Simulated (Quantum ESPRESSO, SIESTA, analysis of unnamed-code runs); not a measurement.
# Where S_As puts its levels in AlAs (F-43m) (SIESTA)

Question: at which Fermi levels does S_As in AlAs (F-43m) change its charge? Model: a cell of 54 host atoms with 1 As taken out and 1 S put in.

Main program and level: SIESTA 5.4.2; SIESTA numerical-orbital DFT, PBEsol, DZP basis, PseudoDojo 0.4.1 potentials converted to PSML; charged supercells in a uniform background, point-charge correction with alignment at far sites.

**1. The starting structure**

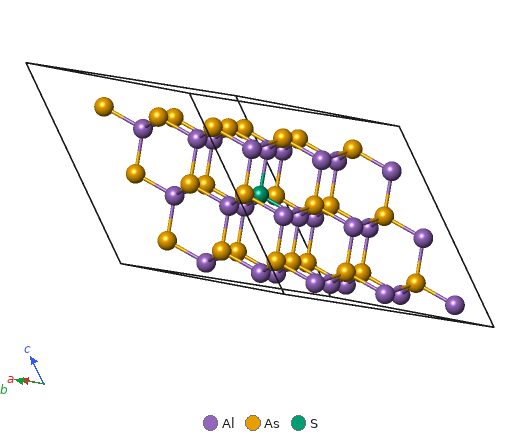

Start, viewed from a free direction; aluminium purple, arsenic orange, sulfur teal.

The cell holds 54 atoms: 27 Al, 26 As and 1 S. Cell: a = 12.091 Å, b = 12.091 Å, c = 12.091 Å, α = 59.9°, β = 59.9°, γ = 59.9°. It derives from AlAs (space group F-43m). Nearest the centre at fractional (0.417, 0.417, 0.417): S28 at 0.00 Å, Al29 at 2.47 Å, Al45 at 2.47 Å, Al33 at 2.47 Å, Al27 at 2.47 Å, As16 at 4.03 Å, As32 at 4.03 Å, As24 at 4.03 Å.

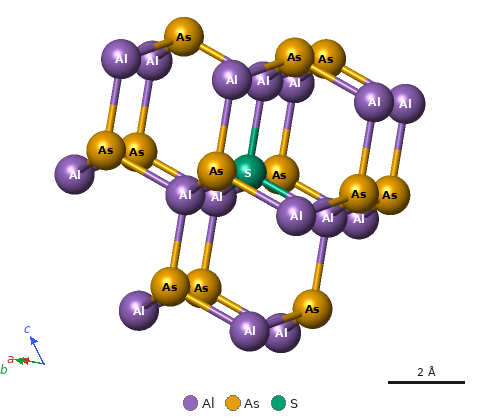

The atoms within 5 Å of the centre.

Coordinates:

```xyz
54
Lattice="0.0079 8.5500 8.5500 8.5500 0.0079 8.5500 8.5500 8.5500 0.0079" Properties=species:S:1:pos:R:3 pbc="T T T"
Al    0.0004    0.0004    0.0004
As    1.4252    1.4252    1.4252
Al    2.8504    2.8504    0.0030
As    4.2752    4.2752    1.4278
Al    5.7004    5.7004    0.0056
As    7.1252    7.1252    1.4305
Al    2.8504    0.0030    2.8504
As    4.2752    1.4278    4.2752
Al    5.7004    2.8530    2.8530
As    7.1252    4.2778    4.2778
Al    8.5503    5.7030    2.8556
As    9.9752    7.1278    4.2805
Al    5.7004    0.0056    5.7004
As    7.1252    1.4305    7.1252
Al    8.5503    2.8556    5.7030
As    9.9752    4.2805    7.1278
Al   11.4003    5.7056    5.7056
As   12.8252    7.1304    7.1304
Al    0.0030    2.8504    2.8504
As    1.4278    4.2752    4.2752
Al    2.8530    5.7004    2.8530
As    4.2778    7.1252    4.2778
Al    5.7030    8.5503    2.8556
As    7.1278    9.9752    4.2805
Al    2.8530    2.8530    5.7004
As    4.2778    4.2778    7.1252
Al    5.7030    5.7030    5.7030
S     7.1278    7.1278    7.1278
Al    8.5530    8.5530    5.7056
As    9.9778    9.9778    7.1304
Al    5.7030    2.8556    8.5503
As    7.1278    4.2805    9.9752
Al    8.5530    5.7056    8.5530
As    9.9778    7.1304    9.9778
Al   11.4029    8.5556    8.5556
As   12.8278    9.9804    9.9804
Al    0.0056    5.7004    5.7004
As    1.4305    7.1252    7.1252
Al    2.8556    8.5503    5.7030
As    4.2805    9.9752    7.1278
Al    5.7056   11.4003    5.7056
As    7.1304   12.8252    7.1304
Al    2.8556    5.7030    8.5503
As    4.2805    7.1278    9.9752
Al    5.7056    8.5530    8.5530
As    7.1304    9.9778    9.9778
Al    8.5556   11.4029    8.5556
As    9.9804   12.8278    9.9804
Al    5.7056    5.7056   11.4003
As    7.1304    7.1304   12.8252
Al    8.5556    8.5556   11.4029
As    9.9804    9.9804   12.8278
Al   11.4056   11.4056   11.4056
As   12.8304   12.8304   12.8304
```

The host's dielectric constants go in as inputs: 10.53 for the electrons alone, 12.59 with the ions, from a response run on this crystal (DFPT, PBEsol, Quantum ESPRESSO) at that run's own cell.

The cell's shortest repeat is 12.1 Å.

The primitive cell was relaxed at this level beforehand, to 46.23 Å³.

The defect-free supercell was relaxed beforehand, from displaced atoms: they ended at most 0.01 Å from the sites they started about, so the symmetric structure holds.

**2. Band edges**

Levels are counted from the valence top, which comes from the unit cell, dense mesh; the energy of the host comes from the defect-free supercell at the defects' own k-points, so that the host's part of the sampling error cancels.

Contents of host.fdf:

```
SystemName                      AlAs
SystemLabel                     host
NumberOfSpecies                 2
NumberOfAtoms                   2
%block ChemicalSpeciesLabel
  1   13 Al
  2   33 As
%endblock ChemicalSpeciesLabel
LatticeConstant                 1.0 Ang
%block LatticeVectors
     0.002620000     2.849984000     2.849984000
     2.849984000     0.002620000     2.849984000
     2.849984000     2.849984000     0.002620000
%endblock LatticeVectors
AtomicCoordinatesFormat         Fractional
%block AtomicCoordinatesAndAtomicSpecies
     0.000068741     0.000068741     0.000068741  1
     0.249926875     0.249926875     0.249926875  2
%endblock AtomicCoordinatesAndAtomicSpecies
%block kgrid.MonkhorstPack
   10   0   0  0.00
    0  10   0  0.00
    0   0  10  0.00
%endblock kgrid.MonkhorstPack
XC.Functional                   GGA
XC.Authors                      PBEsol
PAO.BasisSize                   DZP
PAO.EnergyShift                 0.005 Ry
Mesh.Cutoff                     300 Ry
OccupationFunction              FD
ElectronicTemperature           0.01 eV
MaxSCFIterations                150
SCF.MustConverge                true
SCF.Mixer.Method                Pulay
SCF.Mixer.Weight                0.2
SCF.Mixer.History               10
SCF.DM.Tolerance                1.0e-4
SCF.H.Tolerance                 1.0e-3 eV
WriteForces                     true
Charge.Mulliken                 end
```

Run with:

```console
$ OMP_NUM_THREADS=1 siesta host.fdf > host.out
```

Log:

```text
Version         : 5.4.2

                           ***********************
                           *  WELCOME TO SIESTA  *
                           ***********************

[...]
reinit: Reading from file host.fdf

reinit: -----------------------------------------------------------------------
reinit: System Name: AlAs
reinit: -----------------------------------------------------------------------
reinit: System Label: host
reinit: -----------------------------------------------------------------------

initatom: Reading input for the pseudopotentials and atomic orbitals ----------
Species number:   1 Atomic number:   13 Label: Al
Species number:   2 Atomic number:   33 Label: As

[... pseudopotential checks and orbital generation ...]

prinput: Basis input

PAO.BasisType split

%block ChemicalSpeciesLabel
    1   13 Al                      # Species index, atomic number, species label
    2   33 As                      # Species index, atomic number, species label
%endblock ChemicalSpeciesLabel

%block PAO.Basis                 # Define Basis set
# WARNING: This information might be incomplete!
[...]
(Free)E + p*V (eV/cell)    -2945.8793
Target enthalpy (eV/cell)    -2945.8670
[...]
siesta: Final energy (eV):
siesta:  Band Struct. =    -477.781106
siesta:       Kinetic =    2094.732736
siesta:       Hartree =    1025.460157
siesta:         Exch. =    -629.533925
siesta:         Corr. =     -39.760155
siesta:   Exch.-corr. =    -669.294080
siesta:  Ion-electron =   -4159.135716
siesta:       Ion-ion =   -1237.630123
siesta:         Total =   -2945.867026
siesta:         Fermi =      -4.866381
[...]
siesta: Stress tensor (static) (eV/Ang**3):
siesta:     0.000267   -0.000277   -0.000277
siesta:    -0.000277    0.000267   -0.000277
siesta:    -0.000277   -0.000277    0.000267
[...]
siesta: Cell volume =         46.233628 Ang**3
[...]
siesta: Pressure (static):
siesta:                Solid            Molecule  Units
siesta:          -0.00000290         -0.00000292  Ry/Bohr**3
siesta:          -0.00026654         -0.00026794  eV/Ang**3
siesta:          -0.42704384         -0.42928928  kBar
[...]
mulliken: Qtot =       18.000

Mulliken Atomic Populations:
Atom #   charge [q] valence [e]  Species
     1    -0.460704    3.460704  Al
     2     0.460704   14.539296  As
 Total    -0.000000

Job completed
```

The job ended after 24 s (1 MPI rank of Intel Xeon Platinum 8259CL at 2.50GHz (Skylake/Cascade Lake), shared host; peak memory 0.21 GiB).

The gap at this level is 1.52 eV.

Test of the sampling: at one point at (¼, ¼, ¼) the host's energy lies 98 meV an atom above its value on the primitive cell's dense mesh, too far, so all defect runs take a 2×2×2 mesh.

[end of part 1 of 2]

[Logs are printed without paths, hosts, clocks, repeated set-up lines and the standing remarks that a program may print on its own settings, such as how far it seeks lower states.]

[Hosts, paths, dates, database ids (printed as entryN), source tags and the programs' standing remarks are cut or masked in the printed files.]

[For some hosts the program warned that the k-mesh of the response run may be too coarse for force constants and the static dielectric constant; such warnings are not shown here.]

[Charge tables in the logs are Mulliken or Hirshfeld populations, whose sizes and signs can differ; where basis functions stand at a vacancy, SIESTA counts their charge against the missing atom's valence.]

[In relaxation paths of CP2K, step 0 can be the structure after the first move, since the trajectory file begins there, and the last row can be the final structure solved once more.]

[This study's Quantum ESPRESSO runs used version 7.5.]
